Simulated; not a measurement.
## CaO (Lime, Fm-3m): in-plane stress against strain, fitted and tested on a withheld row

System: CaO (Lime, Fm-3m), 1 O and 1 Ca in the cell. From the study “CaO (Lime, Fm-3m): modes against biaxial strain in the (001) plane”.

Method: DFT LDA, scalar-relativistic, plane waves, PAW; PAW set soft_1. Settings shared by all rows: cutoff 420 eV, 8×8×8 k-mesh. The PAW files were made for PBE; the program adapts parts of them to the functional of the run, but their partial waves stay those of PBE, an approximation that was not tested in this session. Only the zone centre was solved, so an instability at another wavevector cannot show here.

Stress is positive in compression; energies are extrapolated to zero smearing, and E0 is that at rest; the axis is the normal of the plane; the edges not held and the atoms are relaxed in each cell.

Results; the value marked ? is withheld:

```
strain (%)  in-plane stress (GPa)
        -4                  15.41
        -3                  10.78
        -2                      ?
        -1                   3.14
         0                   0.00
         1                  -2.74
         2                  -5.13
         3                  -7.20
         4                  -8.99
```

**Question.** Fit the rows given and predict the in-plane stress at strain = -2 %.

**Law.** Hooke's law makes the stress proportional to the strain at first, and higher-order elasticity bends the line, so a cubic is fitted; stress is positive in compression. In symbols, σ = c0 + c1 x + c2 x² + c3 x³, x in %, with in-plane stress in GPa.

**Fit.** Least squares on 8 rows gives c0 = -0.0048213, c1 = -2.9315, c2 = 0.20055 and c3 = -0.0073888.

```
strain (%)  computed     fit  computed − fit
        -4     15.41  15.403           0.007
        -3     10.78  10.794          -0.014
        -1      3.14   3.135           0.005
         0      0.00  -0.005           0.005
         1     -2.74  -2.743           0.003
         2     -5.13  -5.125          -0.005
         3     -7.20  -7.194          -0.006
         4     -8.99  -8.995           0.005
```

The slope at zero strain gives a biaxial modulus of −100 c1 = 293 GPa in the (001) plane.

**Prediction.** At strain = -2 % the law predicts 6.719 GPa. The computed value is 6.71 GPa, 0.009 below the prediction (0.1 % of it). The row lies between fitted rows, so this is an interpolation. The miss is 1.3 times the rms residual of the fit, 0.007.

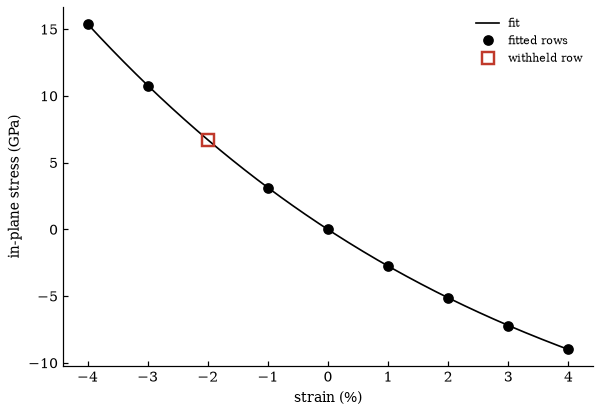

The rows, the fitted law and the withheld row.

Measured cost of this study's runs, whether or not they are used above (LDA, CaO, 2 atoms, k-mesh 8×8×8, cutoff 420 eV), all on 4 threads of Intel Xeon at 2.50GHz (Skylake/Cascade Lake), shared host:

| run | runs | wall time |
| --- | --- | --- |
| cell relaxation | 10 | 1.5 to 9.7 s each |
| DFPT phonons | 9 | 14 to 40 s each |

[Logs are printed without paths, hosts, clocks, repeated set-up lines and the standing remarks that a program may print on its own settings, such as how far it seeks lower states.]

[Hosts, paths, dates, database ids (printed as entryN), source tags and the programs' standing remarks are cut or masked in the printed files.]
